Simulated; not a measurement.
**Sensitivity of the G0W0 gap of HfSiO4 (Hafnon)**

Aim: change settings of a G0W0 run on HfSiO4 (Hafnon) and see what moves.

Program: an electronic-structure code. Level of theory: G0W0 on PBE, plane waves, norm-conserving pseudopotentials. Results are calculated unless marked as measured.

## (1) The starting structure

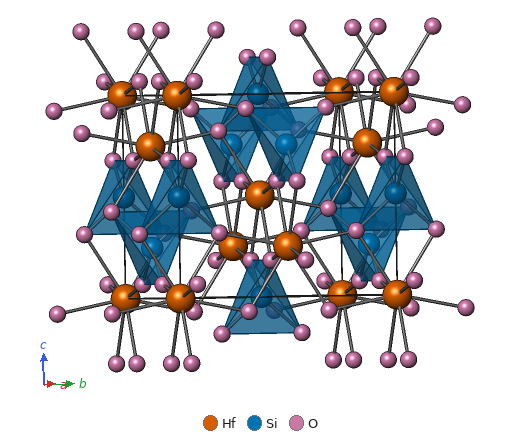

Start, viewed slightly off an axis; hafnium orange, silicon blue, oxygen pink. This picture shows the conventional cell, with its axes. Some periodic images of atoms are drawn too.

The cell and positions come from the Crystallography Open Database and are kept as given unless a step says otherwise. Spin-orbit coupling is left out unless a step names it.

## (2) The base run: 4×4×4 mesh, 292 empty bands, screening to 100 eV, norm-conserving files

Now the one-shot GW correction: screening in the RPA, then the self-energy of the levels asked for. This step takes norm-conserving files.

File input.yaml:

```yaml
crystal:
  lattice:
    - [-3.28625, 3.28625, 2.9816]
    - [3.28625, -3.28625, 2.9816]
    - [3.28625, 3.28625, -2.9816]
  atoms:
    - { symbol: Hf, position: [0.75, 0.25, 0.5] }
    - { symbol: Hf, position: [0.0, 0.0, 0.0] }
    - { symbol: Si, position: [0.25, 0.75, 0.5] }
    - { symbol: Si, position: [0.5, 0.5, 0.0] }
    - { symbol: O, position: [0.1353, 0.3198, 0.8155] }
    - { symbol: O, position: [0.0698, 0.7543, 0.6845] }
    - { symbol: O, position: [0.5043, 0.3198, 0.1845] }
    - { symbol: O, position: [0.0698, 0.3853, 0.3155] }
    - { symbol: O, position: [0.6147, 0.9302, 0.6845] }
    - { symbol: O, position: [0.6802, 0.8647, 0.1845] }
    - { symbol: O, position: [0.2457, 0.9302, 0.3155] }
    - { symbol: O, position: [0.6802, 0.4957, 0.8155] }
kpoints:
  mp_grid: { grid: [4, 4, 4] }
hamiltonian:
  xc: pbe
  pseudopotentials: { kind: nc }
scf:
  occupations: { method: fixed }
gw:
  n_empty_bands: 292
  ecut_chi: 100
  qp_bands: [v4, c4]
  qp_kpoints: band_edges
  screening: { model: contour_deformation }
```

On the command line:

```console
dft run input.yaml --threads 3 --pin off --max-ram 92160MiB --backend cuda --events-out ev --progress --plain --runs-dir out --devices 1 --max-vram 13GiB
```

Numbers of over 12 decimals in the logs are rounded to 6 here.

The log of the run:

```text
GPUs: using 1 of 1 available (devices: 1).
Engine: dft, x86_64-unknown-linux-gnu
Pseudopotentials: kind: nc
Pseudopotential: Hf, nc, valence charge 12, recommended cutoff 789.130201 eV (normal), Hf.nc.paw (PseudoDojo's, or run here from an input of PseudoDojo's: the run reads no file of this project's for it)
Pseudopotential: Si, nc, valence charge 4, recommended cutoff 489.804952 eV (normal), Si.nc.paw
Pseudopotential: O, nc, valence charge 6, recommended cutoff 1240 eV (normal), O.nc.paw
Functional definition: PBE
  parameter kappa = 0.804
  parameter beta = 0.066725
  exchange = pbe_x(kappa = kappa, mu = beta*pi^2/3)
  correlation = pbe_c(beta = beta)
device memory: the entry about to start is reckoned to put 5.0 GiB on a device that reports 48.7 GiB free (of which the cap on the GPU budget leaves the run 13.0 GiB)
GPU FFT provider: cuFFT
GPU libraries: cuBLAS 13.8.2, cuFFT 12.4.0, cuSOLVER 12.3.4
Crystal: 12 atoms, lattice volume = 128.798 Å³
Basis set: ecut = 1240 eV, 12785 PW (Γ)
Bands: 52, of which v1, the nominal top of the filled ones, is band 40 counted from 1 (39 counted from 0)
Symmetry: 16 space group operations
Space group: I41/amd (ITA 141), of the structure as read, at distance tolerance 5.1e-5 Å
k-points: 13 of 64
Non-local potential: Hf, projectors of the file, l = 0: 2, l = 1: 2, l = 2: 2, l = 3: 2
Non-local potential: Si, projectors of the file, l = 0: 2, l = 1: 2, l = 2: 2
Non-local potential: O, projectors of the file, l = 0: 2, l = 1: 2, l = 2: 1
Initial density: superposition of atomic densities (chi_scale 0.1, normalization cell, long waves kept (reshape's long-wave potential 0.02 eV rms))
Initial wavefunctions: pseudopotential atomic-orbital guess
GPU buffer pool allocated for 262144 grid points (all kernels)
GPU transforms: local potential and band sums: pruned to the plane-wave sphere, on 64×64×64
Functional: x = pbe(κ = 0.804, μ = 0.219515), c = pbe(β = 0.066725)
SCF iter   1: F=—  HF=-7035.794955 eV  |F-HF|=—  |Δ(HF+E_count)|=         —  Δρ=9.67e-2  dr2=1.21e1  ethr=3.10e-3  ⟨swp⟩=5.2  Hψ=3022  notcnv=0  defer=125
preconditioner: auto → Resta (q_TF=auto, 2.520 Å⁻¹)  ε∞=4.4  [insulator: Δε(μ)=5.539 eV  Ē_g=14.109 eV  n_scr=42 (ndim 8)  ℏωp=26.2 eV  f_vac=0.000  ε∞_Penn≈4.4]
SCF iter   2: F=—  HF=-7032.677296 eV  |F-HF|=—  |Δ(HF+E_count)|=    3.12e0  Δρ=4.18e-2  dr2=2.01e0  ethr=3.10e-3  ⟨swp⟩=2.5  Hψ=1294  notcnv=0  defer=117
SCF iter   3: F=—  HF=-7032.316240 eV  |F-HF|=—  |Δ(HF+E_count)|=   3.61e-1  Δρ=1.72e-2  dr2=3.68e-1  ethr=2.51e-3  ⟨swp⟩=3.3  Hψ=1080  notcnv=0  defer=128
SCF iter   4: F=—  HF=-7032.281630 eV  |F-HF|=—  |Δ(HF+E_count)|=   3.46e-2  Δρ=3.85e-3  dr2=1.76e-2  ethr=4.60e-4  ⟨swp⟩=2.8  Hψ=1079  notcnv=0  defer=130
[...]
Internal energy: -7032.292850 eV  (E = F + TS)
E sigma→0 (E₀):  -7032.292850 eV
Fermi energy:    8.229962 eV
--- Per-component energies (eV) ---
  E_band       = -351.419495
  E_kinetic    = 3458.040918
  E_local      = -4680.163459  (includes V_loc(G=0)·N_el)
  E_nonlocal   = -471.060717
  E_hartree    = 1494.973186
  E_xc         = -1900.561517
  E_vxc        = -1648.181318  (∫ρ·V_xc dr)
  E_ewald      = -4933.521261
  E_smearing   = -0.000000  (= −TS)
  E_closure    = 0.000000  (closes the sum)
  Σ components = -7032.292850   (vs F -7032.292850, Δ=0.00e0)
--- Band table (eV; the first three rows and the last of 13) ---
  k-point 0: bands = [... 36 lower, 7.6464, 7.6464, 7.6780, 8.2300, 14.0709, 14.3384, 14.4892, 14.5195, ... 8 higher]
  k-point 1: bands = [... 36 lower, 7.3837, 7.5064, 7.6553, 7.9851, 13.8777, 13.9291, 14.4371, 14.5042, ... 8 higher]
  k-point 2: bands = [... 36 lower, 7.3089, 7.3089, 7.6338, 7.6338, 13.6910, 13.6910, 14.8014, 14.8014, ... 8 higher]
  k-point 12: bands = [... 36 lower, 7.1311, 7.1311, 7.3533, 7.3533, 14.5305, 14.5305, 14.9083, 14.9083, ... 8 higher]
--- G₀W₀: contour deformation, 6 samples at zero and on the imaginary axis and 2 off it, 64 q-points, 292 empty bands' worth ---
  eigenvalues of the whole cell's RPA ε∞ on this k-mesh (on a slab, of 1 + 4πα/V) = 3.6843, 3.6843, 3.9125; static W/v taken at q = 0 is 0.265972
  gw.qp_kpoints: band_edges: 12 of 13 stored k-points solved, in 1 pass; an edge of the gap read off the rows below is read off those points alone
    valence top: of the k-points left out ik 12 came nearest to being solved in a further pass, in band 40 (counted from 1, as in the quasiparticle table): it holds the edge there only if its correction is more favourable than any solved in that band by at least 0.843 eV; those differ by 0.122 eV
    conduction bottom: of the k-points left out ik 12 came nearest to being solved in a further pass, in band 43 (counted from 1, as in the quasiparticle table): it holds the edge there only if its correction is more favourable than any solved in that band by at least 1.041 eV; those differ by 0.430 eV
    ik  band        ε_KS         Σx   Σc(E_QP)       V_xc       Z   E_QP_lin       E_QP  E_QP is
     0    37      7.6464   -26.7979     4.6182   -21.3215  0.7859     6.7810     6.7881  root
     0    38      7.6464   -26.7979     4.6182   -21.3215  0.7859     6.7810     6.7881  root
     0    39      7.6780   -26.2410     4.8853   -20.4069  0.7765     6.7193     6.7293  root
     0    40      8.2300   -26.6196     4.8131   -20.9403  0.7793     7.3561     7.3638  root
     0    41     14.0709   -11.8456    -5.0372   -18.1346  0.8156    15.3391    15.3227  root
     0    42     14.3384   -12.1481    -4.7280   -18.1522  0.8133    15.6310    15.6144  root
     0    43     14.4892    -9.2663    -4.1108   -14.3369  0.8402    15.4551    15.4490  root
     0    44     14.5195   -12.5250    -4.8191   -18.6430  0.8220    15.8340    15.8184  root
[...]
11    41     14.0953   -11.9244    -4.6513   -17.8037  0.8174    15.3377    15.3233  root
    11    42     14.0953   -11.9244    -4.6513   -17.8037  0.8174    15.3377    15.3233  root
    11    43     14.9066   -12.2881    -4.9027   -18.5055  0.8200    16.2380    16.2213  root
    11    44     14.9066   -12.2881    -4.9027   -18.5055  0.8200    16.2380    16.2213  root
[key lines of the parts left out:]
SCF converged after 8 iterations
Free energy (F): -7032.292850 eV
```

Wall time 1.7 min (1 × NVIDIA H100 80GB HBM3 (shared by 6 runs) with 3 threads of AMD EPYC 7R13 (Zen 3), shared host); peak memory 2.3 GiB.

Reading the cycles: dr2 is the Hartree energy of the density residual (eV), the measure of convergence; HF is the Harris–Foulkes estimate of the energy, which meets the free energy F at convergence.

This step gave:

```yaml
bands_summed: 332
rpa_eps_infinity_on_this_mesh_eigenvalues: 3.684, 3.684, 3.912
plane_waves_in_the_screening_matrix: 297
q_points_in_the_mesh: 64
g0w0_gap_on_the_mesh: 7.464 eV
k_of_the_valence_top: 0, 0, 0
k_of_the_conduction_bottom: 0, 0, -0.5
starting_gap_on_the_mesh: 5.461 eV
z_at_the_valence_top: 0.7793
z_at_the_conduction_bottom: 0.8250
least_direct_g0w0_gap_on_the_computed_points: 7.959 eV
```

The gap on the mesh goes from 5.46 eV to 7.46 eV, a correction of +2.00 eV. Between the two edge states, bare exchange in place of the xc potential would open the gap by 11.48 eV, and correlation takes back 9.48 eV.

## (3) Variant: norm-conserving files, smooth pair densities

Edit input.yaml of step 2 so:

```diff
@@ -26,4 +26,4 @@
 gw:
-  n_empty_bands: 292
-  ecut_chi: 100
+  n_empty_bands: 209
+  ecut_chi: 80
   qp_bands: [v4, c4]
@@ -31 +31,2 @@
   screening: { model: contour_deformation }
+  pair_densities: pseudo
```

The log of the run:

```text
GPUs: using 1 of 1 available (devices: 1).
[...]
GPU FFT provider: cuFFT
GPU libraries: cuBLAS 13.8.2, cuFFT 12.4.0, cuSOLVER 12.3.4
Crystal: 12 atoms, lattice volume = 128.798 Å³
Basis set: ecut = 1240 eV, 12785 PW (Γ)
Bands: 52, of which v1, the nominal top of the filled ones, is band 40 counted from 1 (39 counted from 0)
Symmetry: 16 space group operations
[...]
k-points: 13 of 64
[...]
GPU buffer pool allocated for 262144 grid points (all kernels)
[...]
SCF iter   1: F=—  HF=-7035.794955 eV  |F-HF|=—  |Δ(HF+E_count)|=         —  Δρ=9.67e-2  dr2=1.21e1  ethr=3.10e-3  ⟨swp⟩=5.2  Hψ=3022  notcnv=0  defer=125
[...]
SCF iter   8: F=-7032.292850 eV  HF=-7032.292850 eV  |F-HF|=3.19e-8  |Δ(HF+E_count)|=   6.85e-7  Δρ=5.26e-6  dr2=3.14e-8  ethr=1.25e-10  ⟨swp⟩=15.3  Hψ=3918  notcnv=0
SCF 1 converged in 8 iterations: F = -7032.292850 eV  dr2 = 3.14e-8
[...]
NSCF: frozen V_eff on 13 k-points
[...]
G₀W₀ screening: q 1/13
[... further progress lines ...]
[...]
SCF converged after 8 iterations
Free energy (F): -7032.292850 eV
[...]
Internal energy: -7032.292850 eV  (E = F + TS)
E sigma→0 (E₀):  -7032.292850 eV
Fermi energy:    8.229962 eV
[...]
--- Band table (eV; the first three rows and the last of 13) ---
  k-point 0: bands = [... 36 lower, 7.6464, 7.6464, 7.6780, 8.2300, 14.0709, 14.3384, 14.4892, 14.5195, ... 8 higher]
  k-point 1: bands = [... 36 lower, 7.3837, 7.5064, 7.6553, 7.9851, 13.8777, 13.9291, 14.4371, 14.5042, ... 8 higher]
  k-point 2: bands = [... 36 lower, 7.3089, 7.3089, 7.6338, 7.6338, 13.6910, 13.6910, 14.8014, 14.8014, ... 8 higher]
  k-point 12: bands = [... 36 lower, 7.1311, 7.1311, 7.3533, 7.3533, 14.5305, 14.5305, 14.9083, 14.9083, ... 8 higher]
[...]
bands read: the sum over 249 bands ends inside a degenerate multiplet in 4 slots, whose members it reads at an even weight; the widest, k=2: bands 249 to 250 (counted from 1) at 1/2 each
[...]
0    37      7.6464   -25.8207     4.7318   -20.4204  0.7879     6.9736     6.9779  root
     0    38      7.6464   -25.8207     4.7318   -20.4204  0.7879     6.9736     6.9779  root
     0    39      7.6780   -25.5242     4.9632   -19.7744  0.7790     6.8847     6.8915  root
     0    40      8.2300   -25.8681     4.9039   -20.2787  0.7819     7.5398     7.5446  root
     0    41     14.0709    -8.2022    -5.0276   -14.7733  0.8162    15.6398    15.6144  root
     0    42     14.3384    -8.9988    -4.6979   -15.2462  0.8144    15.9128    15.8879  root
     0    43     14.4892    -7.8506    -4.0592   -12.7009  0.8410    15.2844    15.2803  root
     0    44     14.5195    -8.8690    -4.8030   -15.2344  0.8226    16.1049    16.0818  root
[...]
12    41     14.5305    -9.7517    -4.6864   -16.0700  0.8089    16.1916    16.1625  root
    12    42     14.5305    -9.7517    -4.6864   -16.0700  0.8089    16.1916    16.1625  root
    12    43     14.9083    -9.1020    -4.5838   -15.1699  0.8283    16.4111    16.3924  root
    12    44     14.9083    -9.1020    -4.5838   -15.1699  0.8283    16.4111    16.3924  root
```

Run time: 51 s. Hardware: 1 × NVIDIA H100 80GB HBM3 (shared by 6 runs) with 3 threads; peak memory 2 GiB.

The G0W0 gap on the mesh is 7.504 eV.

Against the base:

```tsv
setting	base	variant
empty bands	292	209
screening cutoff (eV)	100	80
pair densities	-	pseudo
```

```tsv
quantity	variant	base
starting gap on the mesh	5.461	5.461
G0W0 gap on the mesh	7.504	7.464
least direct G0W0 gap on the computed points	7.736	7.959
Z at the valence top	0.782	0.779
Z at the conduction bottom	0.825	0.825
```

## (4) Results

| Property | Result |
| --- | --- |
| base | 7.46 eV, 1.7 min |
| norm-conserving files, smooth pair densities | 7.50 eV, 51 s |

**Reading.** Norm-conserving files, smooth pair densities: the gap moves by +0.04 eV. The variant differs from the base in empty bands, screening cutoff and pair densities together, so the change can't be laid to one of them. All runs here use a coarse mesh and modest cutoffs; they test settings and are not final values. The many-body steps are scalar-relativistic: spin-orbit coupling is not in them.

[Paths, hosts, dates, memory and timing lines, banners, echoed tables and standing remarks are left out of the program output.]

[Logs are printed without paths, hosts, clocks, repeated set-up lines and the standing remarks that a program may print on its own settings, such as how far it seeks lower states.]

[Runs of the session that timed out or met a known fault of the program may be left out.]

[Cells called generated may have been cut or substituted from an entry of the Crystallography Open Database or the Materials Project.]

[Hosts, paths, dates, database ids (printed as entryN), source tags and the programs' standing remarks are cut or masked in the printed files.]
